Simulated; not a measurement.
# CH₄Ge (singlet): one geometry, many settings at a displaced geometry (v2)

Aim: run CH₄Ge (singlet) at one geometry under a spread of methods and options, and see what each costs and gives.

The runs use an electronic-structure code, Gaussian basis; the settings change from run to run.

17 further runs of the same task are left out: 7 that didn't finish, 10 set aside as unsound or not needed.

## 1. What is computed

The geometry is a PBE0/def2-TZVP stationary point (not a proven minimum) with its atoms shifted at random (size 0.100 Å). No spin-orbit coupling is included. The filled d shell of Ge may be among the frozen orbitals whatever the setting's name suggests; the logs give the count.

6 atoms, charge 0, spin multiplicity 1.

Atoms are counted from 1 here; the program's logs count them from 0.

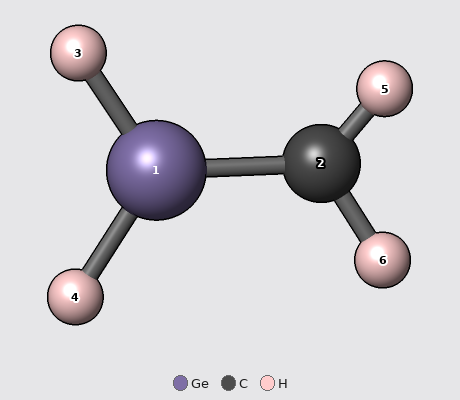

The structure; germanium purple, carbon dark grey, hydrogen pink; atoms are numbered from 1 in the order of the file.

Coordinates:

```
atom    x (Å)    y (Å)    z (Å)
 Ge1   0.0243   0.0020   0.2736
  C2  -0.1405   0.0104  -1.4834
  H3  -0.0639   1.2633   1.1000
  H4   0.0192  -1.3626   1.1182
  H5  -0.0839   0.8269  -2.1408
  H6   0.0497  -0.9994  -2.1219
```

## 2. MP2 on RHF/cc-pVDZ

in.yaml reads:

```yaml
crystal:
  periodic: [false, false, false]
  atoms:
    - {symbol: Ge, position_ang: [0.024333, 0.002048, 0.273637]}
    - {symbol: C, position_ang: [-0.140541, 0.010422, -1.483371]}
    - {symbol: H, position_ang: [-0.063921, 1.263280, 1.100035]}
    - {symbol: H, position_ang: [0.019188, -1.362553, 1.118249]}
    - {symbol: H, position_ang: [-0.083871, 0.826879, -2.140833]}
    - {symbol: H, position_ang: [0.049659, -0.999424, -2.121867]}
basis:
  gaussian: {orbitals: cc-pVDZ}
magnetization: {spin_polarized: false}
correlation: {method: mp2, electrons: outside_noble_gas}
accuracy: high
output: {forces: true}
```

Command:

```sh
> dft run in.yaml --threads 1 --pin off --events-out ev --progress --plain --max-ram 2393MiB
```

Output:

```text
Functional definition: HF
  name "HF"
  cite "Fock, Z. Phys. 61, 126 (1930) doi:10.1007/BF01340294"
  parent pbe
  exchange = exact_x
  correlation = 0
1358 factors; integrals over basis functions are off by at most 4.4e-9 eV
mean field evaluation 1: about -57561.8664 eV, gradient 2.6e1 eV
mean field evaluation 2: about -57561.8996 eV, gradient 2.6e1 eV
mean field evaluation 4: about -57564.0510 eV, gradient 2.4e0 eV
mean field evaluation 8: about -57564.0920 eV, gradient 2.3e-1 eV
mean field -57564.09256639 eV, -2115.4413834715 hartree, gradient 3.0e-8 eV, S^2 0.000000; 0 other end points of the search recorded, 0 dependent functions left out; unrestricted orbitals would lower it
mean field evaluation 16: about -57563.9739 eV, gradient 1.2e1 eV
15 core orbitals not correlated: weight in the atoms' cores, before any rotation towards them, 0.999 or more for the frozen orbitals, at most 0.001 for the correlated occupied ones
reference -57564.09256639 eV, -2115.4413834715 hartree; 6, 6 occupied and 40, 40 virtual orbitals, 1358 factors
second order -6.62902908 eV of doubles, -0.00000000 eV of singles
the calculation of the forces begins
Total energy: -57570.72159547 eV, -2115.6849957968 hartree
Atom 0 at     0.024333     0.002048     0.273637 Å, force     0.002306    -1.189897     1.250865 eV/Å
Atom 1 at    -0.140541     0.010422    -1.483371 Å, force     0.734070    -4.097698    -1.881309 eV/Å
Atom 2 at    -0.063921     1.263280     1.100035 Å, force    -0.046201     0.284554     0.254554 eV/Å
Atom 3 at     0.019188    -1.362553     1.118249 Å, force     0.029385     1.021332    -0.642059 eV/Å
Atom 4 at    -0.083871     0.826879    -2.140833 Å, force    -0.070580     1.846632    -0.787249 eV/Å
Atom 5 at     0.049659    -0.999424    -2.121867 Å, force    -0.648980     2.135078     1.805198 eV/Å
Dipole moment:     0.066402     0.022420     0.114118 e Å
```

It took 4.2 s on 1 thread of Arm Neoverse V1, shared host.

## 3. CCSD on UHF/6-31G

in.yaml, as its differences from that of step 2:

```diff
@@ -10,6 +10,5 @@
 basis:
-  gaussian: {orbitals: cc-pVDZ}
-magnetization: {spin_polarized: false}
-correlation: {method: mp2, electrons: outside_noble_gas}
-accuracy: high
-output: {forces: true}
+  gaussian: {orbitals: 6-31G}
+magnetization: {spin_polarized: true, initial_magnetization: 0}
+correlation: {method: ccsd, electrons: all}
+scf: {lower_state_search: full}
```

Launched as before.

Output, shortened:

```text
Functional definition: HF
  name "HF"
  cite "Fock, Z. Phys. 61, 126 (1930) doi:10.1007/BF01340294"
  parent pbe
[...]
506 factors; integrals over basis functions are off by at most 4.5e-4 eV
[...]
mean field -57555.23455748 eV, -2115.1158576481 hartree, gradient 2.3e-6 eV, S^2 0.473782; 5 other end points of the search recorded, 0 dependent functions left out
determinant -57555.23455748 eV, -2115.1158576481 hartree, with singles and doubles -57565.37184002 eV, -2115.4883959104 hartree
determinant -57555.02984956 eV, -2115.1083347707 hartree, with singles and doubles -57565.39280406 eV, -2115.4891663247 hartree
determinant -57555.23455748 eV, -2115.1158576481 hartree, with singles and doubles -57565.37303694 eV, -2115.4884398963 hartree
determinant -57555.02984956 eV, -2115.1083347707 hartree, with singles and doubles -57565.39245645 eV, -2115.4891535502 hartree
reference -57555.02984956 eV, -2115.1083347707 hartree; 21, 21 occupied and 25, 25 virtual orbitals, 506 factors
second order -10.17161451 eV of doubles, -0.00000000 eV of singles
cycle   1  -10.36260612 eV  change    7.8e-7 eV  update   1.7e-6
Total energy: -57565.39245567 eV, -2115.4891535216 hartree
```

Wall time 20 s (1 thread of Arm Neoverse V1, shared host).

From the report: ⟨S²⟩ of the determinant 0.000 (pure singlet: 0.00); correlation -10.3626 eV; T1 0.008; largest double amplitude 0.19.

## 4. CCSD(T) on RHF/cc-pVDZ

in.yaml, as its differences from that of step 3:

```diff
@@ -10,5 +10,4 @@
 basis:
-  gaussian: {orbitals: 6-31G}
-magnetization: {spin_polarized: true, initial_magnetization: 0}
-correlation: {method: ccsd, electrons: all}
-scf: {lower_state_search: full}
+  gaussian: {orbitals: cc-pVDZ, fitting: {mean_field: def2-universal-jkfit}}
+magnetization: {spin_polarized: false}
+correlation: {method: ccsd_t, electrons: all}
```

The command is unchanged.

Output, shortened:

```text
Functional definition: HF
  name "HF"
  cite "Fock, Z. Phys. 61, 126 (1930) doi:10.1007/BF01340294"
  parent pbe
[...]
413 factors; integrals over basis functions are off by at most 3.9e-1 eV
[...]
mean field -57564.09142033 eV, -2115.4413413547 hartree, gradient 2.8e-6 eV, S^2 0.000000; 0 other end points of the search recorded, 0 dependent functions left out; unrestricted orbitals would lower it
[...]
reference -57564.09142033 eV, -2115.4413413547 hartree; 21, 21 occupied and 40, 40 virtual orbitals, 413 factors
second order -7.55656261 eV of doubles, -0.00000000 eV of singles
cycle   1  -8.01197297 eV  change   -4.6e-1 eV  update   8.2e-2
[...]
cycle   8  -8.41466420 eV  change    2.3e-5 eV  update   4.4e-5
perturbative correction -0.33398047 eV, -0.0122735559 hartree
Total energy: -57572.84006500 eV, -2115.7628481162 hartree
```

It took 4.2 s on 1 thread of Arm Neoverse V1, shared host.

From the report: correlation -8.7486 eV; T1 0.008; largest double amplitude 0.16.

## 5. CCSD on RHF/def2-mTZVP

in.yaml, as its differences from that of step 4:

```diff
@@ -10,4 +10,5 @@
 basis:
-  gaussian: {orbitals: cc-pVDZ, fitting: {mean_field: def2-universal-jkfit}}
+  gaussian: {orbitals: def2-mTZVP}
 magnetization: {spin_polarized: false}
-correlation: {method: ccsd_t, electrons: all}
+correlation: {method: ccsd, electrons: valence}
+accuracy: high
```

Same command.

Output, shortened:

```text
Functional definition: HF
  name "HF"
  cite "Fock, Z. Phys. 61, 126 (1930) doi:10.1007/BF01340294"
  parent pbe
[...]
1300 factors; integrals over basis functions are off by at most 4.5e-9 eV
[...]
mean field -57564.98934336 eV, -2115.4743394172 hartree, gradient 2.3e-8 eV, S^2 0.000000; 0 other end points of the search recorded, 0 dependent functions left out; unrestricted orbitals would lower it
10 core orbitals not correlated: weight in the atoms' cores, before any rotation towards them, 1.000 or more for the frozen orbitals, at most 0.000 for the correlated occupied ones
reference -57564.98934336 eV, -2115.4743394172 hartree; 11, 11 occupied and 46, 46 virtual orbitals, 1300 factors
second order -9.50464333 eV of doubles, -0.00000000 eV of singles
cycle   1  -9.56520299 eV  change   -6.1e-2 eV  update   9.5e-2
[...]
cycle  21  -10.09764406 eV  change   -1.7e-9 eV  update  8.8e-10
Total energy: -57575.08698742 eV, -2115.8454209921 hartree
```

It took 4.7 s on 1 thread of Arm Neoverse V1, shared host; peak memory 0.25 GiB.

From the report: correlation -10.0976 eV; T1 0.015; largest double amplitude 0.15.

## 6. CCSDT(Q)/B on UHF/STO-3G

in.yaml, as its differences from that of step 5:

```diff
@@ -10,5 +10,4 @@
 basis:
-  gaussian: {orbitals: def2-mTZVP}
-magnetization: {spin_polarized: false}
-correlation: {method: ccsd, electrons: valence}
-accuracy: high
+  gaussian: {orbitals: STO-3G, fitting: {mean_field: def2-universal-jkfit}}
+magnetization: {spin_polarized: true, initial_magnetization: 0}
+correlation: {method: ccsdt_q_b, electrons: all, diis_vectors: 4}
```

Launched as before.

Output, shortened:

```text
Functional definition: HF
  name "HF"
  cite "Fock, Z. Phys. 61, 126 (1930) doi:10.1007/BF01340294"
  parent pbe
[...]
413 factors; integrals over basis functions are off by at most 1.6e-2 eV
[...]
mean field -56909.75260747 eV, -2091.3948335088 hartree, gradient 1.4e-6 eV, S^2 0.623323; 4 other end points of the search recorded, 0 dependent functions left out
determinant -56909.75260747 eV, -2091.3948335088 hartree, with singles and doubles -56913.65739124 eV, -2091.5383316654 hartree
determinant -56909.17976635 eV, -2091.3737819858 hartree, with singles and doubles -56913.72486135 eV, -2091.5408111464 hartree
reference -56909.75260747 eV, -2091.3948335088 hartree; 21, 21 occupied and 6, 6 virtual orbitals, 413 factors
second order -2.30371078 eV of doubles, -0.00000000 eV of singles
cycle   1  -2.87136701 eV  change   -5.7e-1 eV  update   9.0e-2
[...]
cycle  24  -4.02398070 eV  change    3.6e-6 eV  update   2.3e-6
perturbative correction -0.01755504 eV, -0.0006451359 hartree
Total energy: -56913.79414322 eV, -2091.5433572080 hartree
```

Run time: 32 s. Hardware: 1 thread of Arm Neoverse V1, shared host; peak memory 1.1 GiB.

From the report: ⟨S²⟩ of the determinant 0.623 (pure singlet: 0.00); correlation -4.0415 eV; T1 0.048; largest double amplitude 0.36. The determinant is far from a pure spin state, so its energy mixes those of several spin states (harmless only where they are near-degenerate, as at dissociation).

## 7. All runs side by side

Where basis and cores are those of an earlier RCCSDT(Q)/cc-pVDZ run (-57571.9566 eV), and the state is the same kind, the miss against it is given.

| level | correlated | functions | energy (eV) | from RCCSDT(Q) (meV) | time |
| --- | --- | --- | --- | --- | --- |
| MP2 on RHF/cc-pVDZ | outside noble gas | 61 | -57570.7216 | 1235.0 | 4.2 s |
| CCSD on UHF/6-31G | all | 46 | -57565.3925 |  | 20 s |
| CCSD(T) on RHF/cc-pVDZ | all | 61 | -57572.8401 |  | 4.2 s |
| CCSD on RHF/def2-mTZVP | valence | 67 | -57575.0870 |  | 4.7 s |
| CCSDT(Q)/B on UHF/STO-3G | all | 27 | -56913.7941 |  | 32 s |

## 8. Outcome

| quantity | value |
| --- | --- |
| runs | 5 |
| quickest | CCSD(T) on RHF/cc-pVDZ, 4.2 s |
| slowest | CCSDT(Q)/B on UHF/STO-3G, 32 s |

Total energies in different bases, with other cores or another treatment of relativity can't be set against each other. CCSDT(Q)/B on UHF/STO-3G took 8 times as long as CCSD(T) on RHF/cc-pVDZ; the jobs differ in more than the method.
